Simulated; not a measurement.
# Te on the F site in LiF: how the atoms around it move

Te on the F site in LiF, a crystal with space group Fm3̄m: neutral, in a supercell of 54 atoms whose total spin moment was set to 1 μB. The atoms were relaxed with PBEsol.

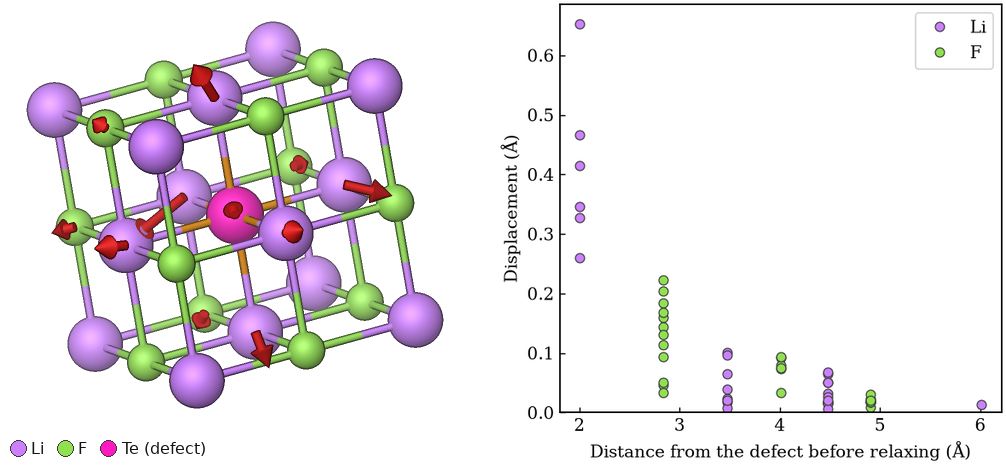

Left: the surroundings of the defect before relaxing, with arrows 2 times as long as the displacements. Right: how far each other atom moves.

The nearest neighbours of the Te atom are six Li. Their distance from it grows from 2.00 to 2.37 Å on average. They don't all do so alike: afterwards they lie between 2.33 and 2.43 Å away. Te itself leaves the site's centre by 0.20 Å. The largest displacement of another atom is 0.65 Å; beyond 4.2 Å, half the shortest distance between a defect and its periodic image, no atom moves by more than 0.07 Å.

Cost of the run (relaxation of atoms, PBEsol, spin-polarised, Li27TeF26, 54 atoms, k-mesh 1×1×1, cutoff 420 eV): 2.9 min of wall time on 4 threads of Arm Neoverse V1, shared host.
